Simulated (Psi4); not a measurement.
# C2H3F3 (1,1,1-trifluoroethane) at r2SCAN/cc-pVDZ

We compute energy and forces of C2H3F3 (1,1,1-trifluoroethane). 

Program for the calculation: Psi4 1.11.

6 further runs of the same task are left out: 4 that didn't finish, 2 set aside as unsound or not needed.

**1. The molecule**

C2H3F3: 8 atoms, total charge 0, spin state singlet. As SMILES, `CC(F)(F)F`. The shape is that of a PBE0-D4/def2-TZVP optimisation.

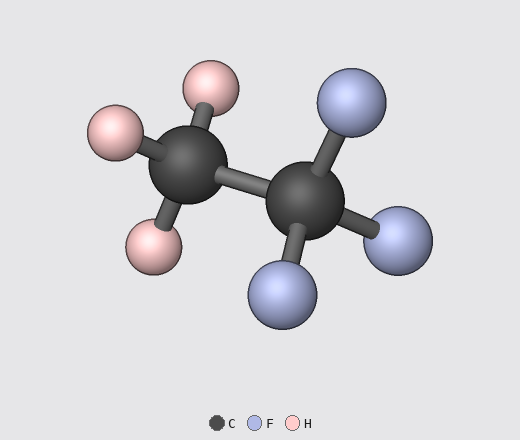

The structure, seen from a chosen angle (carbon dark grey, fluorine light blue, hydrogen pink).

**2. Energy and gradient at r2SCAN/cc-pVDZ**

Input file job.py:

```python
import psi4

psi4.set_memory('1600 MB')
psi4.set_num_threads(1)
psi4.set_output_file('output.dat', False)

m = psi4.geometry("""
0 1
C     -0.615400    -0.141500     0.471500
C      0.557600     0.109900    -0.423700
F      1.692800    -0.382000     0.093900
F      0.395200    -0.458200    -1.627700
F      0.754200     1.420300    -0.629900
H     -0.441600     0.335800     1.434900
H     -0.738000    -1.214600     0.611200
H     -1.512600     0.273100     0.014000
symmetry c1
""")

options = {'puream': True, 'e_convergence': 1e-09, 'd_convergence': 1e-08, 'scf_type': 'pk', 'dft_radial_points': 99, 'dft_spherical_points': 590}
psi4.set_options(options)

e = psi4.gradient("r2scan/cc-pVDZ", molecule=m)
print('gradient / Eh bohr^-1')
print(e.np.round(6))
```

The run is started by

```bash
$ python job.py
```

**Question.** What will come out? Wanted: total energy; dipole moment; HOMO energy; LUMO energy; HOMO–LUMO gap; largest force on an atom.

**Answer.** As computed:

At r2SCAN/cc-pVDZ:

| quantity | value |
| --- | --- |
| total energy | -377.41603 Eh |
| dipole moment | 2.10 D |
| HOMO energy | -9.21 eV |
| LUMO energy | 2.16 eV |
| HOMO–LUMO gap | 11.37 eV |
| largest force on an atom | 0.607 eV/Å |

The largest force is 0.61 eV/Å: the shape isn't a stationary point for this species at this level. Experiment gives 2.32 D for the dipole moment (NIST CCCBDB), so the computed value is 0.22 D (9 %) too low.

**Sources of the measured values.**

NIST CCCBDB quotes, for the gas: dipole moment 2.32 D.

Timing: the Psi4 run behind this (8 atoms in its input) took 42 s of wall time on one thread of Intel Xeon Platinum 8488C (Sapphire Rapids). The host was shared with other jobs, which can slow a run.
